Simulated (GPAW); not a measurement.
# Cost against accuracy in the optics of HfMoC2

How far do the settings move the optical read-outs of HfMoC2?

Program: GPAW 26.7.0. Level of theory: DFT, revPBE, plane-wave PAW (GPAW data sets), scalar-relativistic, RPA, optical limit. Results are calculated unless marked as measured.

## Step 1: Set-up

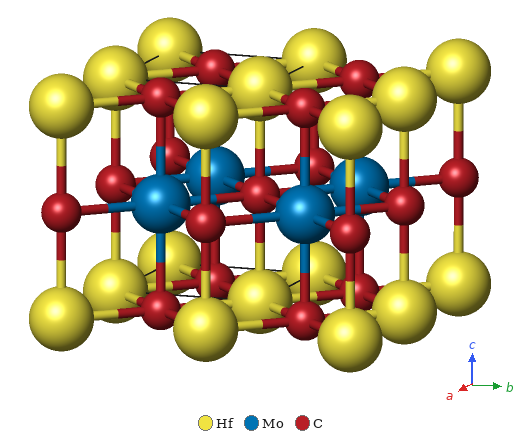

The cell as given, slightly off an axis (hafnium yellow, molybdenum blue, carbon red). 2×2×1 cells are drawn. Some periodic images of atoms are drawn too.

## Step 2: Ground state

First the ground state: is it a metal or has it a gap?

This step: DFT, revPBE, plane-wave PAW (GPAW data sets), scalar-relativistic, ground state (GPAW 26.7.0).

gs.py reads:

```python
from ase import Atoms
from ase.dft.bandgap import bandgap
from gpaw import GPAW, PW, FermiDirac

atoms = Atoms(['Hf', 'Mo', 'C', 'C'],
              cell=[[3.191423000000, 0.000000000000, 0.000000000000],
                    [0.000000000000, 3.191423000000, 0.000000000000],
                    [0.000000000000, 0.000000000000, 4.485164000000]],
              scaled_positions=[[0.000000000000, 0.000000000000, 0.000000000000],
                                [0.500000000000, 0.500000000000, 0.500000000000],
                                [0.500000000000, 0.500000000000, 0.000000000000],
                                [0.000000000000, 0.000000000000, 0.500000000000]],
              pbc=[True, True, True])
atoms.calc = GPAW(mode=PW(450), xc='revPBE', kpts={'size': (7, 7, 5), 'gamma': True},
                  occupations=FermiDirac(0.05), maxiter=150, txt='gs.txt')
print('energy (eV)', atoms.get_potential_energy())
print('Fermi level (eV)', atoms.calc.get_fermi_level())
print('valence electrons', atoms.calc.get_number_of_electrons())
print('gap (eV)', bandgap(atoms.calc, output=None)[0])
print('direct gap (eV)', bandgap(atoms.calc, direct=True, output=None)[0])
atoms.calc.write('gs.gpw')
```

On the command line:

```sh
OMP_NUM_THREADS=1 python gs.py
```

Numbers of over 12 decimals in the logs are rounded to 6 here.

Output:

```text
__  _  _
 | _ |_)|_||  |
 |__||  | ||/\| - 26.7.0

Versions:
  Python: 3.12.14
  ASE:    3.29.0
  Numpy:  2.5.5
  Scipy:  1.18.1
  Libxc:  7.0.0

Input parameters:
  mode=PW(ecut=450.000000),
  kpts=MonkhorstPack(size=(7, 7, 5), gamma=True),
  maxiter=150,
  occupations=Occupations(name='fermi-dirac', width=0.05, fixmagmom=False),
  xc=XC(name='revPBE')

Diagonalizing LCAO Hamiltonian
Converting LCAO to pw mode
[...]
|          0 |       -49.283 |     2.000 |
|        ... |               |           |
|         10 |         8.851 |     2.000 |
|         11 |         9.086 |     2.000 |
[...]
|         23 |        17.437 |     0.000 |
|         24 |        17.437 |     0.000 |

No gap
No difference between direct/indirect transitions

--- standard output ---
energy (eV) -36.920267
Fermi level (eV) 12.787997
valence electrons 34.0
gap (eV) 0.0
direct gap (eV) 0.0
[key lines of the parts left out:]
Converged in 11 steps
Free energy:     -36.927955
dipole moment: (-17.880604, -17.880604, -25.122548)  # |e|*Ang
```

It took 16 s on 1 thread of Intel Xeon Platinum 8259CL at 2.50GHz (Skylake/Cascade Lake), shared host; peak memory 0.16 GiB.

Read-outs, printed or worked out from the files:

```
energy       : -36.92 eV
Fermi energy : 12.79 eV
electrons    : 34
```

There are states at the Fermi level within the smearing, so the occupations stay smeared and the carriers get a Drude term.

## Step 3: Bands for the response

The response needs many more empty bands than the density does.

This step: DFT, revPBE, plane-wave PAW (GPAW data sets), scalar-relativistic, bands at fixed density (GPAW 26.7.0).

nscf.py reads:

```python
from ase.dft.bandgap import bandgap
from gpaw import GPAW, FermiDirac

calc = GPAW('gs.gpw').fixed_density(kpts={'size': (10, 10, 8), 'gamma': True}, nbands=47, convergence={'bands': 41},
                                    occupations=FermiDirac(0.05), txt='nscf.txt')
print('gap (eV)', bandgap(calc, output=None)[0])
print('direct gap (eV)', bandgap(calc, direct=True, output=None)[0])
print('top band over the Fermi level (eV)', min(calc.get_eigenvalues(kpt=k)[40] for k in range(len(calc.get_ibz_k_points()))) - calc.get_fermi_level())
calc.write('full.gpw', mode='all')
```

On the command line:

```sh
OMP_NUM_THREADS=1 python nscf.py
```

Output:

```text
Diagonalizing LCAO Hamiltonian
Converting LCAO to pw mode
convergence criteria:
- Maximum integral of absolute [eigenst]ate change: 4e-08 eV^2 / valence electron
maximum number of iterations: 150

SCF iterations
|iter     |      energy | eigst |  dens |
|iter:   1||             | +2.76 |       |
|iter:   2||             | +1.71 |       |
|iter:   3||             | +0.70 |       |
[...]
|iter:  12||             | -6.53 |       |
|iter:  13||             | -7.22 |       |
|iter:  14||             | -7.70c|       |
SCF steps: 14
  __  _  _
 | _ |_)|_||  |
 |__||  | ||/\| - 26.7.0

Versions:
  Python: 3.12.14
  ASE:    3.29.0
  Numpy:  2.5.5
  Scipy:  1.18.1
  Libxc:  7.0.0

Input parameters:
  mode=PW(ecut=450.000000),
  convergence={'bands': 41},
  gpts=array([16, 16, 24]),
  kpts=MonkhorstPack(size=(10, 10, 8), gamma=True),
  maxiter=150,
  nbands=47,
  occupations=Occupations(name='fermi-dirac', width=0.05, fixmagmom=False),
  parallel={},
  xc=XC(name='revPBE')

--- standard output ---
gap (eV) 0.0
direct gap (eV) 0.0
top band over the Fermi level (eV) 24.597427
```

Elapsed: 93 s, on 1 thread; peak memory 0.27 GiB.

## Step 4: Dielectric function, RPA

Transitions between filled and empty bands, summed over the zone, give the optical response, so mesh, band count and broadening shape it.

The induced potential is part of this response.

This step: DFT, revPBE, plane-wave PAW (GPAW data sets), scalar-relativistic, RPA, optical limit (GPAW 26.7.0).

df.py reads:

```python
from gpaw.response.df import DielectricFunction

df = DielectricFunction('full.gpw', frequencies={'type': 'nonlinear', 'domega0': 0.03, 'omega2': 8},
                        ecut=30,
                        eta=0.1,
                        nbands=41,
                        rate=0.2,
                        txt='df.txt')
for direction in ['x', 'z']:
    df.get_dielectric_function(xc='RPA', direction=direction, filename=f'df_{direction}.csv')
```

On the command line:

```sh
OMP_NUM_THREADS=1 python df.py
```

Output:

```text
Using integrator: PointIntegrator
NonLinearFrequencyDescriptor(from 0.000 to 90.926 eV, 532 points)
Nonperiodic BCs:  [False False False]
Using integrator: PointIntegrator
NonLinearFrequencyDescriptor(from 0.000 to 90.926 eV, 532 points)
Nonperiodic BCs:  [False False False]
Using integrator: PointIntegrator

Calculating chi0 body with:
    Ground state adapter containing:
    Number of spins: 1
    Number of kpoints: 800
    Number of irreducible kpoints: 105
    Number of completely occupied states: 16
    Number of partially occupied states: 22

[...]
Integral kind: spectral function wings

Calculating drude chi0 with:
    Number of frequency points:532
    Plasma frequency decay rate: 0.2 eV

    Ground state adapter containing:
    Number of spins: 1
    Number of kpoints: 800
    Number of irreducible kpoints: 105
    Number of completely occupied states: 16
    Number of partially occupied states: 22

Symmetries of q_c:
    Direct symmetries (Uq -> q): 16
    Indirect symmetries (TUq -> q): 0
In total 16 allowed symmetries.

105 groups of equivalent kpoints. 86.875% reduction.

Integral kind: intraband
Plasma frequency:
[[5.69-0.j 0.  +0.j 0.  +0.j]
 [0.  +0.j 5.69-0.j 0.  +0.j]
 [0.  +0.j 0.  +0.j 5.13-0.j]]
```

Run time: 21 s. Hardware: 1 thread; peak memory 0.3 GiB.

The Im ε has structure finer than the step of the table below, so its rows give means over 1 eV, whole bins alone (the curve runs from 0.619 to 24.5 eV). Peaks (eV: height): E ∥ x 1.7: 22.5, 4.4: 13.0; E ∥ z 1.7: 11.9, 2.8: 17.7, 3.6: 15.3, 4.3: 14.5, 5.0: 12.5, 8.1: 9.53, 11.3: 6.20.

Sum at mesh points, not converged in k. Table of Im ε by photon energy; means over each step:

| photon energy (eV) | E ∥ x | E ∥ z |
| --- | --- | --- |
| 2 | 16.8 | 10.5 |
| 3 | 9.30 | 13.6 |
| 4 | 10.8 | 12.9 |
| 5 | 10.3 | 10.2 |
| 6 | 8.59 | 6.22 |
| 7 | 6.70 | 5.73 |
| 8 | 6.62 | 7.35 |
| 9 | 4.70 | 4.26 |
| 10 | 3.83 | 2.89 |
| 11 | 3.75 | 4.07 |
| 12 | 3.67 | 4.49 |
| 13 | 2.68 | 2.57 |
| 14 | 1.89 | 1.78 |
| 15 | 1.57 | 1.42 |
| 16 | 1.13 | 1.17 |
| 17 | 1.18 | 1.17 |
| 18 | 1.25 | 1.10 |
| 19 | 1.04 | 1.06 |
| 20 | 0.901 | 0.911 |
| 21 | 0.712 | 0.813 |
| 22 | 0.484 | 0.653 |
| 23 | 0.456 | 0.499 |
| 24 | 0.544 | 0.513 |

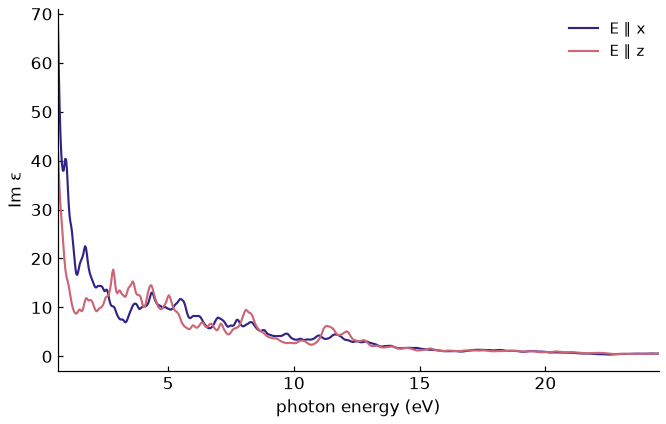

Im ε, plotted against photon energy.

## Step 5: Broadening, 0.02 eV

Only the lines' width or shape changes, not the transitions.

df.py reads:

```python
from gpaw.response.df import DielectricFunction

df = DielectricFunction('full.gpw', frequencies={'type': 'nonlinear', 'domega0': 0.03, 'omega2': 8},
                        ecut=30,
                        eta=0.02,
                        nbands=41,
                        rate=0.2,
                        txt='df.txt')
for direction in ['x']:
    df.get_dielectric_function(xc='RPA', direction=direction, filename=f'df_{direction}.csv')
```

On the command line:

```sh
OMP_NUM_THREADS=1 python df.py
```

Output:

```text
Using integrator: PointIntegrator
NonLinearFrequencyDescriptor(from 0.000 to 90.926 eV, 532 points)
Nonperiodic BCs:  [False False False]
Using integrator: PointIntegrator
NonLinearFrequencyDescriptor(from 0.000 to 90.926 eV, 532 points)
Nonperiodic BCs:  [False False False]
Using integrator: PointIntegrator

Calculating chi0 body with:
    Ground state adapter containing:
    Number of spins: 1
    Number of kpoints: 800
    Number of irreducible kpoints: 105
    Number of completely occupied states: 16
    Number of partially occupied states: 22

[...]
Integral kind: spectral function wings

Calculating drude chi0 with:
    Number of frequency points:532
    Plasma frequency decay rate: 0.2 eV

    Ground state adapter containing:
    Number of spins: 1
    Number of kpoints: 800
    Number of irreducible kpoints: 105
    Number of completely occupied states: 16
    Number of partially occupied states: 22

Symmetries of q_c:
    Direct symmetries (Uq -> q): 16
    Indirect symmetries (TUq -> q): 0
In total 16 allowed symmetries.

105 groups of equivalent kpoints. 86.875% reduction.

Integral kind: intraband
Plasma frequency:
[[5.69-0.j 0.  +0.j 0.  +0.j]
 [0.  +0.j 5.69-0.j 0.  +0.j]
 [0.  +0.j 0.  +0.j 5.13-0.j]]
```

Wall time 22 s (1 thread); peak memory 0.3 GiB.

The Im ε has structure finer than the step of the table below, so its rows give means over 2 eV, whole bins alone (the curve runs from 0.619 to 24.5 eV). Peaks (eV: height): base run 1.7: 22.5, 4.4: 13.0; broadening, 0.02 eV 0.9: 64.0, 1.2: 35.6, 1.7: 36.0, 2.6: 20.3, 4.3: 17.4.

The runs together. Im ε against photon energy; means over each step:

| photon energy (eV) | base run | broadening, 0.02 eV |
| --- | --- | --- |
| 2 | 16.8 | 17.0 |
| 4 | 9.87 | 9.91 |
| 6 | 8.53 | 8.61 |
| 8 | 6.33 | 6.43 |
| 10 | 3.89 | 3.84 |
| 12 | 3.53 | 3.57 |
| 14 | 1.97 | 1.95 |
| 16 | 1.19 | 1.15 |
| 18 | 1.22 | 1.24 |
| 20 | 0.893 | 0.886 |
| 22 | 0.510 | 0.493 |

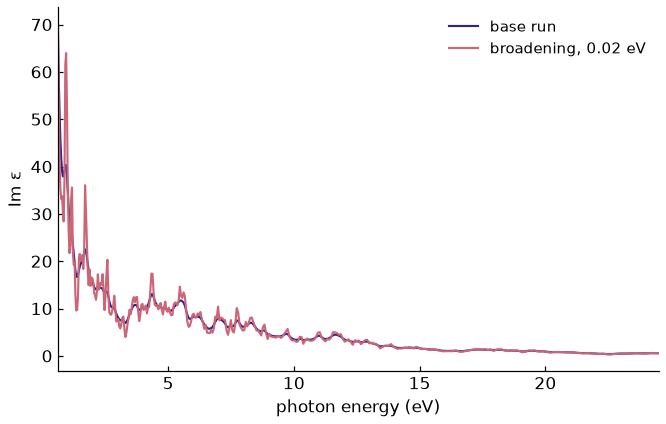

Im ε against photon energy.

## Step 6: Another setting tried

In this try the input is made faulty on purpose, to show what that does.

Edit df.py of step 5 so:

```diff
@@ -4,3 +4,3 @@
                         ecut=30,
-                        eta=0.02,
+                        eta=2.0,
                         nbands=41,
```

On the command line:

```sh
OMP_NUM_THREADS=1 python df.py
```

Output:

```text
Using integrator: PointIntegrator
NonLinearFrequencyDescriptor(from 0.000 to 90.926 eV, 532 points)
Nonperiodic BCs:  [False False False]
Using integrator: PointIntegrator
NonLinearFrequencyDescriptor(from 0.000 to 90.926 eV, 532 points)
Nonperiodic BCs:  [False False False]
Using integrator: PointIntegrator

Calculating chi0 body with:
    Ground state adapter containing:
    Number of spins: 1
    Number of kpoints: 800
    Number of irreducible kpoints: 105
    Number of completely occupied states: 16
    Number of partially occupied states: 22

    Linear response parametrization:
    q_c: [0.0, 0.0, 0.0]
    Number of frequency points: 532
    Planewave cutoff: 30.0
    Number of bands: 41
    Number of planewaves: 21
    Broadening (eta): 2.0

Integrating chi0 body.

Symmetries of q_c:
    Direct symmetries (Uq -> q): 16
    Indirect symmetries (TUq -> q): 0
In total 16 allowed symmetries.

105 groups of equivalent kpoints. 86.875% reduction.

Integral kind: spectral function

Calculating chi0 optical extensions with:
    Ground state adapter containing:
    Number of spins: 1
    Number of kpoints: 800
    Number of irreducible kpoints: 105
    Number of completely occupied states: 16
    Number of partially occupied states: 22

    Linear response parametrization:
    Number of frequency points: 532
    Planewave cutoff: 30.0
    Number of bands: 41
    Number of planewaves: 21
    Broadening (eta): 2.0
Integrating chi0 head and wings.

Symmetries of q_c:
    Direct symmetries (Uq -> q): 16
    Indirect symmetries (TUq -> q): 0
In total 16 allowed symmetries.

105 groups of equivalent kpoints. 86.875% reduction.

Integral kind: spectral function wings

Calculating drude chi0 with:
    Number of frequency points:532
    Plasma frequency decay rate: 0.2 eV

    Ground state adapter containing:
    Number of spins: 1
    Number of kpoints: 800
    Number of irreducible kpoints: 105
    Number of completely occupied states: 16
    Number of partially occupied states: 22

Symmetries of q_c:
    Direct symmetries (Uq -> q): 16
    Indirect symmetries (TUq -> q): 0
In total 16 allowed symmetries.

105 groups of equivalent kpoints. 86.875% reduction.

Integral kind: intraband
Plasma frequency:
[[5.69-0.j 0.  +0.j 0.  +0.j]
 [0.  +0.j 5.69-0.j 0.  +0.j]
 [0.  +0.j 0.  +0.j 5.13-0.j]]
```

It took 23 s on 1 thread; peak memory 0.29 GiB.

The run finished. A setting was moved off its sound value on purpose, so it serves as a test and not as the result.

The fault put into the input: a broadening of electronvolts.

The cure is to go back to the base run's input.

The runs together. The Im ε by photon energy; read off at these points:

| photon energy (eV) | sound run | this run |
| --- | --- | --- |
| 1.0 | 35.8 | 16.3 |
| 1.7 | 22.5 | 8.48 |
| 2.0 | 15.4 | 7.86 |
| 3.0 | 8.20 | 7.21 |
| 4.0 | 10.1 | 7.00 |
| 4.4 | 12.7 | 6.93 |
| 5.0 | 9.74 | 6.77 |
| 6.0 | 8.23 | 6.28 |
| 7.0 | 7.89 | 5.67 |
| 8.0 | 6.16 | 5.06 |
| 9.0 | 4.48 | 4.43 |
| 10.0 | 3.50 | 3.87 |
| 11.0 | 4.24 | 3.43 |
| 12.0 | 3.50 | 3.02 |
| 13.0 | 2.81 | 2.58 |
| 14.0 | 1.88 | 2.17 |
| 15.0 | 1.61 | 1.83 |
| 16.0 | 1.05 | 1.57 |
| 17.0 | 1.21 | 1.39 |
| 18.0 | 1.23 | 1.25 |
| 19.0 | 0.989 | 1.11 |
| 20.0 | 0.903 | 0.976 |
| 21.0 | 0.737 | 0.844 |
| 22.0 | 0.471 | 0.730 |
| 23.0 | 0.478 | 0.647 |
| 24.0 | 0.526 | 0.583 |

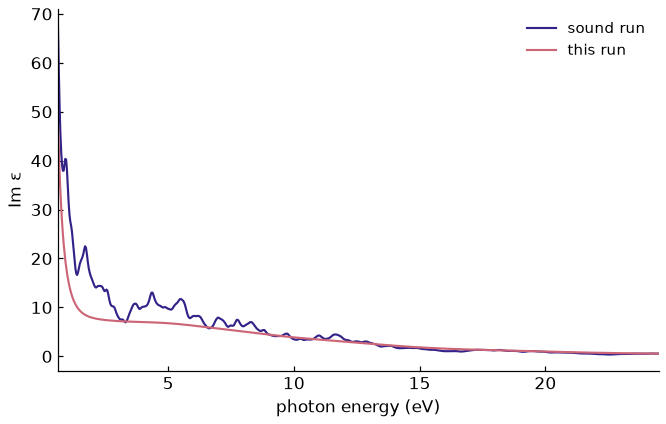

Im ε against photon energy.

## Step 7: Local-field cutoff, 15 eV

Local fields come from the short-wavelength part of the response; the cutoff sets how many plane waves describe it.

df.py reads:

```python
from gpaw.response.df import DielectricFunction

df = DielectricFunction('full.gpw', frequencies={'type': 'nonlinear', 'domega0': 0.03, 'omega2': 8},
                        ecut=15,
                        eta=0.1,
                        nbands=41,
                        rate=0.2,
                        txt='df.txt')
for direction in ['z']:
    df.get_dielectric_function(xc='RPA', direction=direction, filename=f'df_{direction}.csv')
```

On the command line:

```sh
OMP_NUM_THREADS=1 python df.py
```

Output:

```text
Using integrator: PointIntegrator
NonLinearFrequencyDescriptor(from 0.000 to 90.926 eV, 532 points)
Nonperiodic BCs:  [False False False]
Using integrator: PointIntegrator
NonLinearFrequencyDescriptor(from 0.000 to 90.926 eV, 532 points)
Nonperiodic BCs:  [False False False]
Using integrator: PointIntegrator

Calculating chi0 body with:
    Ground state adapter containing:
    Number of spins: 1
    Number of kpoints: 800
    Number of irreducible kpoints: 105
    Number of completely occupied states: 16
    Number of partially occupied states: 22

[...]
Integral kind: spectral function wings

Calculating drude chi0 with:
    Number of frequency points:532
    Plasma frequency decay rate: 0.2 eV

    Ground state adapter containing:
    Number of spins: 1
    Number of kpoints: 800
    Number of irreducible kpoints: 105
    Number of completely occupied states: 16
    Number of partially occupied states: 22

Symmetries of q_c:
    Direct symmetries (Uq -> q): 16
    Indirect symmetries (TUq -> q): 0
In total 16 allowed symmetries.

105 groups of equivalent kpoints. 86.875% reduction.

Integral kind: intraband
Plasma frequency:
[[5.69-0.j 0.  +0.j 0.  +0.j]
 [0.  +0.j 5.69-0.j 0.  +0.j]
 [0.  +0.j 0.  +0.j 5.13-0.j]]
```

It took 22 s on 1 thread; peak memory 0.29 GiB.

The local-field cutoff is low, so local fields may not be converged.

The Im ε has structure finer than the step of the table below, so its rows give means over 2 eV, whole bins alone (the curve runs from 0.619 to 24.5 eV). Peaks (eV: height): base run 1.7: 11.9, 2.8: 17.7, 3.6: 15.3, 4.3: 14.5, 5.0: 12.5, 8.1: 9.53, 11.3: 6.20; local-field cutoff, 15 eV 1.7: 11.8, 2.8: 17.7, 3.6: 15.3, 4.3: 14.5, 5.0: 12.5, 8.1: 9.30, 11.3: 6.24.

The runs together. Table of Im ε by photon energy; means over each step:

| photon energy (eV) | base run | local-field cutoff, 15 eV |
| --- | --- | --- |
| 2 | 11.4 | 11.4 |
| 4 | 12.3 | 12.3 |
| 6 | 7.10 | 7.07 |
| 8 | 6.26 | 6.14 |
| 10 | 3.01 | 2.99 |
| 12 | 4.37 | 4.56 |
| 14 | 1.77 | 1.89 |
| 16 | 1.23 | 1.36 |
| 18 | 1.13 | 1.16 |
| 20 | 0.922 | 0.826 |
| 22 | 0.643 | 0.618 |

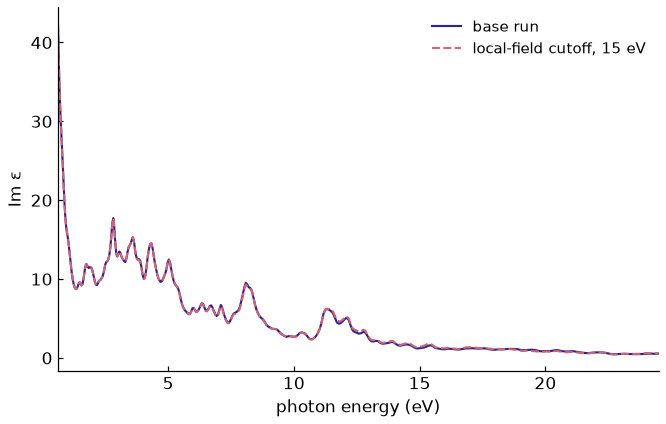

Im ε against photon energy.

## Step 8: Fewer bands

Transitions reach only as high as the empty bands summed, and the bands left out also lower the static response.

df.py reads:

```python
from gpaw.response.df import DielectricFunction

df = DielectricFunction('full.gpw', frequencies={'type': 'nonlinear', 'domega0': 0.03, 'omega2': 8},
                        ecut=30,
                        eta=0.1,
                        nbands=25,
                        rate=0.2,
                        txt='df.txt')
for direction in ['x']:
    df.get_dielectric_function(xc='RPA', direction=direction, filename=f'df_{direction}.csv')
```

On the command line:

```sh
OMP_NUM_THREADS=1 python df.py
```

Output:

```text
Using integrator: PointIntegrator
NonLinearFrequencyDescriptor(from 0.000 to 70.925 eV, 507 points)
Nonperiodic BCs:  [False False False]
Using integrator: PointIntegrator
NonLinearFrequencyDescriptor(from 0.000 to 70.925 eV, 507 points)
Nonperiodic BCs:  [False False False]
Using integrator: PointIntegrator

Calculating chi0 body with:
    Ground state adapter containing:
    Number of spins: 1
    Number of kpoints: 800
    Number of irreducible kpoints: 105
    Number of completely occupied states: 16
    Number of partially occupied states: 22

[...]
Integral kind: spectral function wings

Calculating drude chi0 with:
    Number of frequency points:507
    Plasma frequency decay rate: 0.2 eV

    Ground state adapter containing:
    Number of spins: 1
    Number of kpoints: 800
    Number of irreducible kpoints: 105
    Number of completely occupied states: 16
    Number of partially occupied states: 22

Symmetries of q_c:
    Direct symmetries (Uq -> q): 16
    Indirect symmetries (TUq -> q): 0
In total 16 allowed symmetries.

105 groups of equivalent kpoints. 86.875% reduction.

Integral kind: intraband
Plasma frequency:
[[5.69-0.j 0.  +0.j 0.  +0.j]
 [0.  +0.j 5.69-0.j 0.  +0.j]
 [0.  +0.j 0.  +0.j 5.13-0.j]]
```

The job ended after 14 s (1 thread; peak memory 0.29 GiB).

The runs together. Table of Im ε by photon energy; read off at these points:

| photon energy (eV) | base run | fewer bands |
| --- | --- | --- |
| 1.7 | 22.5 | 22.5 |
| 2.0 | 15.4 | 15.4 |
| 4.0 | 10.1 | 10.2 |
| 4.4 | 12.7 | 12.7 |
| 6.0 | 8.23 | 8.16 |
| 8.0 | 6.16 | 6.05 |
| 10.0 | 3.50 | 2.32 |
| 12.0 | 3.50 | 2.27 |
| 14.0 | 1.88 | - |
| 16.0 | 1.05 | - |
| 18.0 | 1.23 | - |
| 20.0 | 0.903 | - |
| 22.0 | 0.471 | - |
| 24.0 | 0.526 | - |

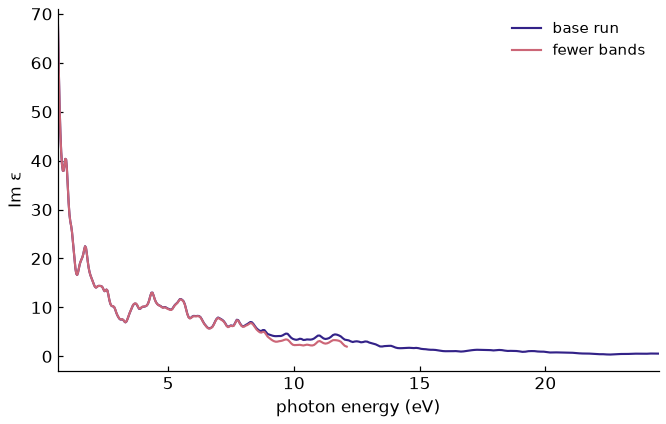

Im ε, plotted against photon energy.

## Step 9: Results

In words: The carriers' damping of 0.2 eV is typed, not computed; it shapes the response at the lowest energies. Spin-orbit coupling is left out although heavy atoms are present. The curves end at 25 eV, about where the summed bands run out. In this version of GPAW the matrix elements of the optical limit are incomplete, which can lower ε − 1 by up to a tenth where first-row anions or d states rule, and shift it by more in d metals. GPAW's carrier term has the form −ωp²/(ω + i·rate)², which damps like twice the rate and fails at low energy, so the curves leave the lowest energies out. In the base run the sum runs over mesh points 0.20 Å⁻¹ apart with no interpolation, so peaks are partly noise of the mesh, and the Drude plasma energy, a sum over the Fermi surface, isn't converged.

[Machine, clock and banner lines and Python warnings are left out of the logs.]

[Logs are printed without paths, hosts, clocks, repeated set-up lines and the standing remarks that a program may print on its own settings, such as how far it seeks lower states.]

[Hosts, paths, dates, database ids (printed as entryN), source tags and the programs' standing remarks are cut or masked in the printed files.]
